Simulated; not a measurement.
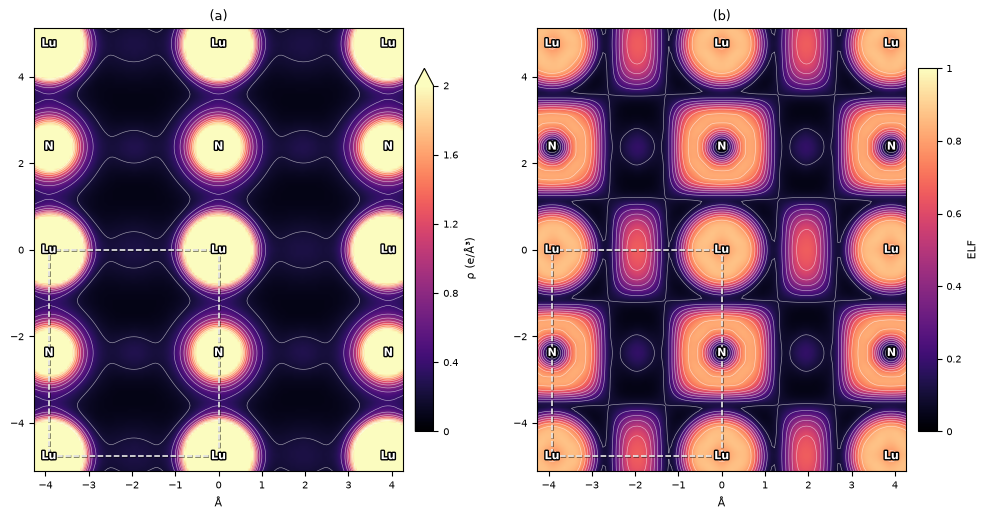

Figure 1: LuN. (a) valence electron density; (b) electron localisation function on the (100) plane of the conventional cell.

Space group P6₃/mmc; a structure from a database of computed crystals, not necessarily the ambient phase; a generated structure, not necessarily the stable one.

Computed with DFT PBE, scalar-relativistic, plane waves, PAW.

In a PAW calculation such maps are meaningful between the atoms, not at the nuclei.

```
Lu N
1.0
     3.91910    0.00000    0.00000
    -1.95955    3.39404    0.00000
     0.00000    0.00000    4.76584
Lu N
2 2
Direct
  0.33333 0.66667 0.75000
  0.66667 0.33333 0.25000
  0.33333 0.66667 0.25000
  0.66667 0.33333 0.75000
```

Q: What does the map show?

A: The section cuts through Lu and N sites.
Lu–N (2.38 Å): ρ is about 0.39 e/Å³ halfway; the ELF peaks at about 0.80 in the valence shell of N, 0.7 Å from its nucleus, and drops to about 0.15 between the two atoms (no shared electron pair shows on this line).
Between the atoms the lowest density in this plane is 0.08 e/Å³.
The features right at Lu lie inside the PAW spheres, where the map follows smoothed inner orbitals and isn't to be read closely.

Time and hardware: the PBE single point behind this (4 atoms in its input) needed 72 s on one thread of Arm Neoverse V1, with a peak memory of 0.59 GiB. The command was `dft run input.yaml --threads 1 --pin off --max-ram 2560MiB --backend cpu --events-out ev --progress --plain --runs-dir out`. The host was shared, so the time is rough. The program was a development build.
